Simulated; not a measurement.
# Zone-centre vibrations of Li₂Se

Li₂Se (space group Fm3̄m, No. 225), a = 5.849 Å. Zone-centre modes computed with LDA by linear response (a plane-wave cutoff of 420 eV and 8 × 8 × 8 k-points), at the computed lattice constants. Each line is drawn with a width of 10 cm⁻¹, chosen for the plot; the lines are those of transverse modes, and the longitudinal ones of polar modes lie higher.

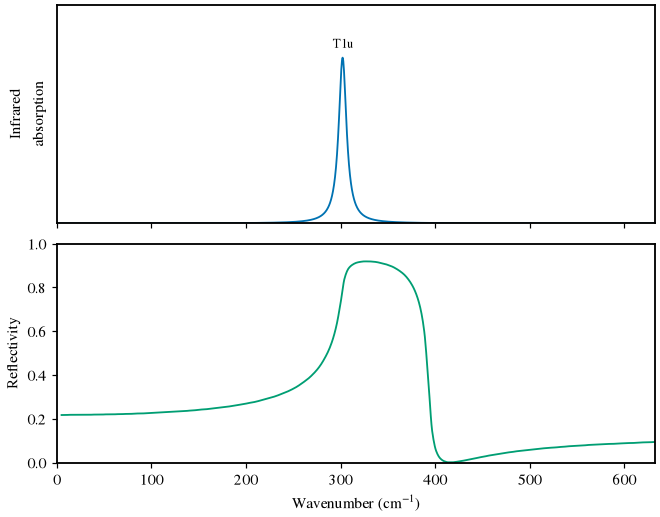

**At which wavenumber is the strongest infrared line?** 302.2 cm⁻¹.

**How many lines does the infrared spectrum show, counting those above 3 % of the strongest?** One, although there are 6 optical modes at the zone centre.

| frequency (cm⁻¹) | modes | symmetry | infrared (strongest = 100) |
| --- | --- | --- | --- |
| 302.2 | 3 | T1u | 100 |
| 364.4 | 3 | T2g | 0 |

More than 80 % of the light is reflected from about 305 to 375 cm⁻¹: the reststrahlen band. The reflectivity treats each mode as an oscillator whose damping is assumed to be 2 % of its frequency.

Cost of the run (DFPT phonons, LDA, Li2Se, 3 atoms, k-mesh 8×8×8, cutoff 420 eV): 14 s of wall time on 4 threads of Arm Neoverse V2, shared host.
